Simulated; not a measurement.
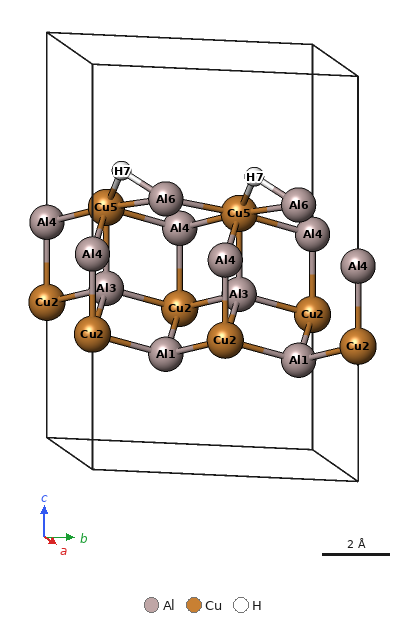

**Figure 1.** The starting structure (ball-and-stick view of the 1 × 2 repeat of the cell, with the vacuum cut short, seen slightly off an axis; atoms are numbered from 1 in the order of the input).

## Geometry relaxation of Al4Cu2H (part 1 of 2)

- system: Al4Cu2H (slab, 7 atoms in the cell)
- method: DFT PBE, scalar-relativistic, plane waves, PAW, PAW set soft_1, no spin polarisation

The structure derives from a Materials Project entry. The input holds or restrains some coordinates. Figures and captions count atoms from 1; the log counts them from 0 in places.

What the program printed
```
Engine: dft, x86_64-unknown-linux-gnu
Pseudopotentials: kind: paw
Pseudopotential: Al, paw, valence charge 3, recommended cutoff 420 eV (normal), [file]
Pseudopotential: Cu, paw, valence charge 19, recommended cutoff 420 eV (normal), [file]
Pseudopotential: H, paw, valence charge 1, recommended cutoff 420 eV (normal), [file]
Functional definition: PBE
  parameter kappa = 0.804
  parameter beta = 0.06672455060314922
  exchange = pbe_x(kappa = kappa, mu = beta*pi^2/3)
  correlation = pbe_c(beta = beta)
Crystal: 7 atoms, lattice volume = 294.825 Å³
Basis set: ecut = 420 eV, 5757 PW (Γ), exchange–correlation on 60×60×288 points (8 copies of the dense FFT grid, shifted against one another)
Bands: 33, of which v1, the nominal top of the filled ones, is band 26 counted from 1 (25 counted from 0)
Symmetry: 1 space group operations
Space group: P1 (ITA 1), of the structure as read, at distance tolerance 6.7e-5 Å
k-points: 41 of 81 (time reversal used)
Non-local potential: Al, projectors of the file, l = 0: 2, l = 1: 2, l = 2: 1
Non-local potential: Cu, projectors of the file, l = 0: 3, l = 1: 2, l = 2: 3, l = 3: 1
Non-local potential: H, projectors of the file, l = 0: 2, l = 1: 1
PAW form: soft (Blöchl's): semilocal exchange-correlation on the pseudo side does not see the compensation charge
PAW one-centre angular grid: Al, 110 points (default); XC on 64 Gauss nodes
PAW one-centre angular grid: Cu, 590 points (default); XC on 64 Gauss nodes
PAW one-centre angular grid: H, 110 points (default); XC on 64 Gauss nodes
Initial density: superposition of atomic densities (neutral atoms: chi_scale 0, normalization atom)
Initial wavefunctions: pseudopotential atomic-orbital guess
Functional: x = pbe(κ = 0.804, μ = 0.2195149727645171), c = pbe(β = 0.06672455060314922)
SCF iter   1: F=—  HF=-15419.979434 eV  |F-HF|=—  |Δ(HF+E_count)|=         —  Δρ=1.47e-1  dr2=4.42e1  ethr=3.10e-3  p=0.000 e·Å  D=1.76e-6 V/Å  ΔV_dip=-0.00 eV  dr2_dipole=3.88e-2  V_vac-E_F(+/−)=5.86/5.86 eV  ⟨swp⟩=11.3  Hψ=8226  notcnv=0
efield: sawtooth ramp at fractional position 0.8160 (placed from the atoms, in the widest stretch of the axis that holds none; the zero of the levels goes with the place), width 0.0400; the density the first Hamiltonian is built on has a dipole p = 0.000 e·Å; the dipole correction subtracts the counter field D = 1.76e-6 V/Å, which shifts the + side's vacuum level by -0.00 eV against the − side's; the planar-averaged density in the ramp window peaks in size at 7.2e-6 e/Å³
preconditioner: auto → LDOS  [metal: Δε(μ)=0.021 eV  Ē_g=6.137 eV  σ=0.100 eV  W_gap=0.12  n_scr=54 (ndim 8)  ℏωp=12.8 eV  f_vac=0.559  D(μ)=2.14/eV (n_scr^D=6)  β→1.0]
SCF iter   2: F=—  HF=-15432.139276 eV  |F-HF|=—  |Δ(HF+E_count)|=    1.22e1  Δρ=1.84e-1  dr2=5.74e1  ethr=3.10e-3  p=-0.036 e·Å  D=-2.22e-2 V/Å  ΔV_dip=0.45 eV  dr2_dipole=4.91e-1  V_vac-E_F(+/−)=3.18/2.73 eV  ⟨swp⟩=4.4  Hψ=5088  notcnv=0  defer=86
SCF iter   3: F=—  HF=-15416.548630 eV  |F-HF|=—  |Δ(HF+E_count)|=    1.56e1  Δρ=7.57e-2  dr2=9.52e0  ethr=3.10e-3  p=-0.012 e·Å  D=-7.19e-3 V/Å  ΔV_dip=0.15 eV  dr2_dipole=1.77e-3  V_vac-E_F(+/−)=4.28/4.14 eV  ⟨swp⟩=4.0  Hψ=3926  notcnv=0  defer=87
SCF iter   4: F=—  HF=-15414.908233 eV  |F-HF|=—  |Δ(HF+E_count)|=    1.64e0  Δρ=1.03e-2  dr2=2.19e-1  ethr=3.10e-3  p=-0.018 e·Å  D=-1.10e-2 V/Å  ΔV_dip=0.22 eV  dr2_dipole=5.59e-3  V_vac-E_F(+/−)=4.56/4.33 eV  ⟨swp⟩=2.2  Hψ=2906  notcnv=0  defer=96
SCF iter   5: F=—  HF=-15414.917335 eV  |F-HF|=—  |Δ(HF+E_count)|=   9.10e-3  Δρ=1.32e-2  dr2=3.25e-1  ethr=4.30e-4  p=-0.018 e·Å  D=-1.11e-2 V/Å  ΔV_dip=0.23 eV  dr2_dipole=2.06e-3  V_vac-E_F(+/−)=4.45/4.23 eV  ⟨swp⟩=2.0  Hψ=2881  notcnv=0  defer=99
SCF iter   6: F=—  HF=-15414.873268 eV  |F-HF|=—  |Δ(HF+E_count)|=   4.41e-2  Δρ=4.12e-3  dr2=3.40e-2  ethr=4.30e-4  p=-0.015 e·Å  D=-8.96e-3 V/Å  ΔV_dip=0.18 eV  dr2_dipole=4.61e-4  V_vac-E_F(+/−)=4.36/4.18 eV  ⟨swp⟩=2.0  Hψ=2054  notcnv=0  defer=99
SCF iter   7: F=—  HF=-15414.870912 eV  |F-HF|=—  |Δ(HF+E_count)|=   2.36e-3  Δρ=6.14e-4  dr2=1.78e-3  ethr=6.67e-5  p=-0.014 e·Å  D=-8.62e-3 V/Å  ΔV_dip=0.18 eV  dr2_dipole=3.24e-4  V_vac-E_F(+/−)=4.30/4.12 eV  ⟨swp⟩=2.5  Hψ=2350  notcnv=0  defer=99
SCF iter   8: F=—  HF=-15414.871249 eV  |F-HF|=—  |Δ(HF+E_count)|=   3.37e-4  Δρ=3.33e-4  dr2=3.23e-4  ethr=3.49e-6  p=-0.012 e·Å  D=-7.60e-3 V/Å  ΔV_dip=0.15 eV  dr2_dipole=5.12e-5  V_vac-E_F(+/−)=4.25/4.09 eV  ⟨swp⟩=2.4  Hψ=1896  notcnv=0  defer=99
SCF iter   9: F=—  HF=-15414.871261 eV  |F-HF|=—  |Δ(HF+E_count)|=   1.26e-5  Δρ=1.41e-4  dr2=4.41e-5  ethr=6.34e-7  p=-0.012 e·Å  D=-7.20e-3 V/Å  ΔV_dip=0.15 eV  dr2_dipole=5.64e-7  V_vac-E_F(+/−)=4.23/4.08 eV  ⟨swp⟩=2.0  Hψ=1817  notcnv=0  defer=99
SCF iter  10: F=-15414.871261 eV  HF=-15414.871268 eV  |F-HF|=7.15e-6  |Δ(HF+E_count)|=   6.77e-6  Δρ=6.35e-5  dr2=7.77e-6  ethr=3.06e-8  p=-0.011 e·Å  D=-7.02e-3 V/Å  ΔV_dip=0.14 eV  dr2_dipole=1.49e-7  V_vac-E_F(+/−)=4.23/4.08 eV  ⟨swp⟩=16.0  Hψ=7694  notcnv=0
SCF 1 converged in 10 iterations: F = -15414.871261 eV  dr2 = 7.77e-6
  greatest PAW one-centre occupation: 0.999 electrons in one spin orbital (limit 2), on the Cu atom at site 4 (counted from 0), in its partial waves of l = 0
relax step   1: F+E_penalty+E_count = -15414.87126080 eV  Δ(F+E_penalty+E_count) = +0.000e0 eV  max|allowed force component| = 5.847e-1 eV/Å  Δτ_max = 0.0000 Å  (10 SCF iters, dr2 threshold 1.56e-5 eV, accepted)
Initial density: handed on by an earlier stage of this run
Initial wavefunctions: those handed on with the density
iter 1 solved again at ethr=2.93e-5 eV; its pass at ethr=3.10e-3 eV (dr2=1.49e-2 eV) is discarded
SCF iter   1: F=—  HF=-15414.914297 eV  |F-HF|=—  |Δ(HF+E_count)|=         —  Δρ=2.47e-3  dr2=1.57e-2  ethr=2.93e-5  p=-0.011 e·Å  D=-7.02e-3 V/Å  ΔV_dip=0.14 eV  dr2_dipole=2.47e-3  V_vac-E_F(+/−)=4.24/4.09 eV  ⟨swp⟩=2.0  Hψ=4257  notcnv=0  defer=101
efield: sawtooth ramp at fractional position 0.8160 (handed on by an earlier solve), width 0.0400; the density the first Hamiltonian is built on has a dipole p = -0.011 e·Å; the dipole correction subtracts the counter field D = -7.02e-3 V/Å, which shifts the + side's vacuum level by +0.14 eV against the − side's; the planar-averaged density in the ramp window peaks in size at 5.4e-6 e/Å³
preconditioner: auto → LDOS  [metal: Δε(μ)=0.038 eV  Ē_g=6.796 eV  σ=0.100 eV  W_gap=0.21  n_scr=54 (ndim 8)  ℏωp=12.8 eV  f_vac=0.575  D(μ)=2.26/eV (n_scr^D=6)  β→1.0]
SCF iter   2: F=—  HF=-15414.912353 eV  |F-HF|=—  |Δ(HF+E_count)|=   1.94e-3  Δρ=1.89e-3  dr2=7.04e-3  ethr=2.93e-5  p=-0.023 e·Å  D=-1.39e-2 V/Å  ΔV_dip=0.28 eV  dr2_dipole=2.62e-5  V_vac-E_F(+/−)=4.34/4.06 eV  ⟨swp⟩=2.0  Hψ=1971  notcnv=0  defer=101
SCF iter   3: F=—  HF=-15414.914700 eV  |F-HF|=—  |Δ(HF+E_count)|=   2.35e-3  Δρ=3.37e-3  dr2=2.04e-2  ethr=1.38e-5  p=-0.022 e·Å  D=-1.36e-2 V/Å  ΔV_dip=0.28 eV  dr2_dipole=2.33e-4  V_vac-E_F(+/−)=4.34/4.06 eV  ⟨swp⟩=2.0  Hψ=2301  notcnv=0  defer=101  recentre
SCF iter   4: F=—  HF=-15414.911198 eV  |F-HF|=—  |Δ(HF+E_count)|=   3.50e-3  Δρ=1.55e-4  dr2=6.53e-5  ethr=1.38e-5  p=-0.022 e·Å  D=-1.36e-2 V/Å  ΔV_dip=0.28 eV  dr2_dipole=8.16e-6  V_vac-E_F(+/−)=4.34/4.06 eV  ⟨swp⟩=2.0  Hψ=2231  notcnv=0  defer=101
SCF iter   5: F=—  HF=-15414.911238 eV  |F-HF|=—  |Δ(HF+E_count)|=   4.02e-5  Δρ=2.32e-4  dr2=1.00e-4  ethr=4.19e-8  p=-0.023 e·Å  D=-1.39e-2 V/Å  ΔV_dip=0.28 eV  dr2_dipole=7.35e-7  V_vac-E_F(+/−)=4.34/4.06 eV  ⟨swp⟩=13.9  Hψ=7458  notcnv=0
SCF iter   6: F=-15414.911222 eV  HF=-15414.911230 eV  |F-HF|=7.53e-6  |Δ(HF+E_count)|=   8.76e-6  Δρ=8.23e-5  dr2=1.28e-5  ethr=4.19e-8  p=-0.023 e·Å  D=-1.39e-2 V/Å  ΔV_dip=0.28 eV  dr2_dipole=1.85e-8  V_vac-E_F(+/−)=4.34/4.06 eV  ⟨swp⟩=6.4  Hψ=6338  notcnv=0
SCF 2 converged in 6 iterations: F = -15414.911222 eV  dr2 = 1.28e-5
relax step   2: F+E_penalty+E_count = -15414.91122211 eV  Δ(F+E_penalty+E_count) = -3.996e-2 eV  max|allowed force component| = 2.411e-1 eV/Å  Δτ_max = 0.0966 Å  (6 SCF iters, dr2 threshold 2.14e-5 eV, accepted)
SCF iter   1: F=—  HF=-15414.921039 eV  |F-HF|=—  |Δ(HF+E_count)|=         —  Δρ=1.77e-3  dr2=8.27e-3  ethr=1.82e-4  p=-0.023 e·Å  D=-1.39e-2 V/Å  ΔV_dip=0.28 eV  dr2_dipole=1.17e-3  V_vac-E_F(+/−)=4.35/4.06 eV  ⟨swp⟩=2.0  Hψ=2932  notcnv=0  defer=101
efield: sawtooth ramp at fractional position 0.8160 (handed on by an earlier solve), width 0.0400; the density the first Hamiltonian is built on has a dipole p = -0.023 e·Å; the dipole correction subtracts the counter field D = -1.39e-2 V/Å, which shifts the + side's vacuum level by +0.28 eV against the − side's; the planar-averaged density in the ramp window peaks in size at 5.7e-6 e/Å³
preconditioner: auto → LDOS  [metal: Δε(μ)=0.037 eV  Ē_g=6.784 eV  σ=0.100 eV  W_gap=0.20  n_scr=54 (ndim 8)  ℏωp=12.8 eV  f_vac=0.574  D(μ)=2.29/eV (n_scr^D=6)  β→1.0]
SCF iter   2: F=—  HF=-15414.919748 eV  |F-HF|=—  |Δ(HF+E_count)|=   1.29e-3  Δρ=1.29e-3  dr2=3.34e-3  ethr=1.62e-5  p=-0.032 e·Å  D=-1.99e-2 V/Å  ΔV_dip=0.41 eV  dr2_dipole=2.69e-5  V_vac-E_F(+/−)=4.44/4.04 eV  ⟨swp⟩=2.0  Hψ=2399  notcnv=0  defer=100
SCF iter   3: F=—  HF=-15414.920979 eV  |F-HF|=—  |Δ(HF+E_count)|=   1.23e-3  Δρ=2.36e-3  dr2=9.86e-3  ethr=6.54e-6  p=-0.032 e·Å  D=-1.96e-2 V/Å  ΔV_dip=0.40 eV  dr2_dipole=7.35e-5  V_vac-E_F(+/−)=4.44/4.04 eV  ⟨swp⟩=2.0  Hψ=2300  notcnv=0  defer=100
SCF iter   4: F=—  HF=-15414.919278 eV  |F-HF|=—  |Δ(HF+E_count)|=   1.70e-3  Δρ=1.87e-4  dr2=8.29e-5  ethr=6.54e-6  p=-0.032 e·Å  D=-1.97e-2 V/Å  ΔV_dip=0.40 eV  dr2_dipole=1.44e-6  V_vac-E_F(+/−)=4.44/4.04 eV  ⟨swp⟩=2.0  Hψ=2277  notcnv=0  defer=100
SCF iter   5: F=—  HF=-15414.919274 eV  |F-HF|=—  |Δ(HF+E_count)|=   4.06e-6  Δρ=1.17e-4  dr2=2.57e-5  ethr=1.63e-7  p=-0.032 e·Å  D=-1.98e-2 V/Å  ΔV_dip=0.40 eV  dr2_dipole=2.80e-8  V_vac-E_F(+/−)=4.44/4.04 eV  ⟨swp⟩=2.9  Hψ=2396  notcnv=0  defer=100
SCF iter   6: F=—  HF=-15414.919273 eV  |F-HF|=—  |Δ(HF+E_count)|=   6.92e-7  Δρ=8.20e-5  dr2=1.26e-5  ethr=5.04e-8  p=-0.032 e·Å  D=-1.98e-2 V/Å  ΔV_dip=0.40 eV  dr2_dipole=1.49e-7  V_vac-E_F(+/−)=4.44/4.04 eV  ⟨swp⟩=2.1  Hψ=1960  notcnv=0  defer=100
SCF iter   7: F=-15414.919272 eV  HF=-15414.919273 eV  |F-HF|=1.28e-6  |Δ(HF+E_count)|=   3.64e-7  Δρ=3.14e-5  dr2=1.91e-6  ethr=7.12e-9  p=-0.032 e·Å  D=-1.99e-2 V/Å  ΔV_dip=0.40 eV  dr2_dipole=2.40e-8  V_vac-E_F(+/−)=4.45/4.04 eV  ⟨swp⟩=11.1  Hψ=6611  notcnv=0
SCF 3 converged in 7 iterations: F = -15414.919272 eV  dr2 = 1.91e-6
relax step   3: F+E_penalty+E_count = -15414.91927173 eV  Δ(F+E_penalty+E_count) = -8.050e-3 eV  max|allowed force component| = 2.369e-2 eV/Å  Δτ_max = 0.0742 Å  (7 SCF iters, dr2 threshold 3.63e-6 eV, accepted)
iter 1 solved again at ethr=3.67e-9 eV; its pass at ethr=3.10e-3 eV (dr2=1.87e-6 eV) is discarded
SCF iter   1: F=—  HF=-15414.919293 eV  |F-HF|=—  |Δ(HF+E_count)|=         —  Δρ=3.11e-5  dr2=1.87e-6  ethr=3.67e-9  p=-0.032 e·Å  D=-1.99e-2 V/Å  ΔV_dip=0.40 eV  dr2_dipole=2.29e-8  V_vac-E_F(+/−)=4.45/4.04 eV  ⟨swp⟩=1.0  Hψ=3690  notcnv=0
efield: sawtooth ramp at fractional position 0.8160 (handed on by an earlier solve), width 0.0400; the density the first Hamiltonian is built on has a dipole p = -0.032 e·Å; the dipole correction subtracts the counter field D = -1.99e-2 V/Å, which shifts the + side's vacuum level by +0.40 eV against the − side's; the planar-averaged density in the ramp window peaks in size at 6.2e-6 e/Å³
preconditioner: auto → LDOS  [metal: Δε(μ)=0.044 eV  Ē_g=6.787 eV  σ=0.100 eV  W_gap=0.25  n_scr=54 (ndim 8)  ℏωp=12.8 eV  f_vac=0.574  D(μ)=2.26/eV (n_scr^D=6)  β→1.0]
SCF iter   2: F=—  HF=-15414.919277 eV  |F-HF|=—  |Δ(HF+E_count)|=   1.58e-5  Δρ=1.13e-4  dr2=2.28e-5  ethr=3.67e-9  p=-0.032 e·Å  D=-1.99e-2 V/Å  ΔV_dip=0.40 eV  dr2_dipole=1.48e-8  V_vac-E_F(+/−)=4.45/4.04 eV  ⟨swp⟩=2.3  Hψ=2279  notcnv=0
SCF iter   3: F=—  HF=-15414.919273 eV  |F-HF|=—  |Δ(HF+E_count)|=   3.47e-6  Δρ=7.19e-6  dr2=1.04e-7  ethr=1.96e-10  p=-0.032 e·Å  D=-1.99e-2 V/Å  ΔV_dip=0.40 eV  dr2_dipole=2.53e-9  V_vac-E_F(+/−)=4.45/4.04 eV  ⟨swp⟩=6.8  Hψ=6700  notcnv=0
SCF iter   4: F=-15414.919273 eV  HF=-15414.919273 eV  |F-HF|=2.60e-9  |Δ(HF+E_count)|=   3.75e-8  Δρ=1.73e-6  dr2=6.04e-9  ethr=1.96e-10  p=-0.032 e·Å  D=-1.99e-2 V/Å  ΔV_dip=0.41 eV  dr2_dipole=4.14e-11  V_vac-E_F(+/−)=4.45/4.04 eV  ⟨swp⟩=5.8  Hψ=4972  notcnv=0
SCF 4 converged in 4 iterations: F = -15414.919273 eV  dr2 = 6.04e-9
relax step   4: F+E_penalty+E_count = -15414.91927340 eV  Δ(F+E_penalty+E_count) = -1.671e-6 eV  max|allowed force component| = 2.377e-2 eV/Å  Δτ_max = 0.0000 Å  (4 SCF iters, accepted)
```

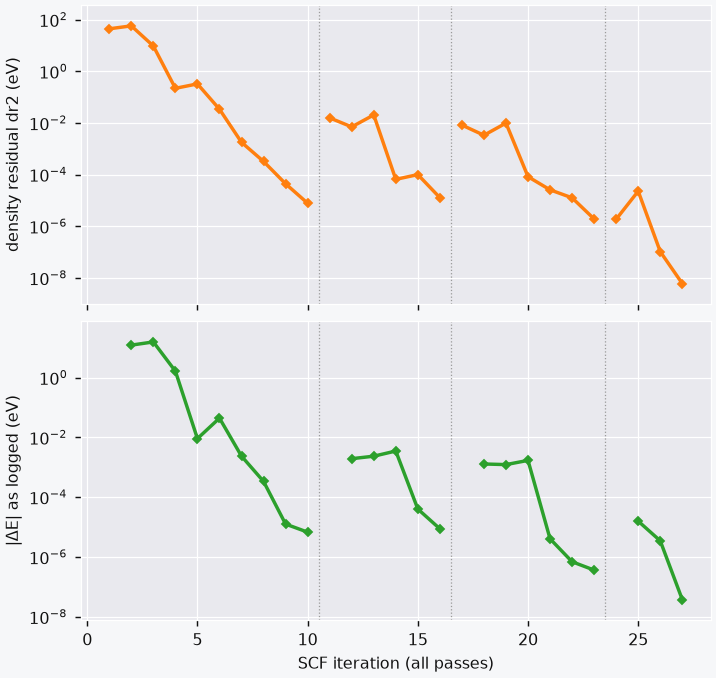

**Figure 2.** Convergence of the self-consistent field: density residual dr2 and size of the energy change against the SCF iteration. The dotted lines part the SCF passes of the relaxation: geometry steps, rejected trials and re-solves on a re-selected basis. The passes take 10, 6, 7 and 4 iterations.

Run time: the PBE relaxation behind this (7 atoms in its input) took 80 s of wall time on one thread of Intel Xeon 6975P-C (Granite Rapids), with a peak memory of 0.7 GiB. Command: `dft run input.yaml --threads 1 --pin off --max-ram 3072MiB --backend cpu --events-out ev --progress --plain --runs-dir out`. The host was shared, and the program was a development build.
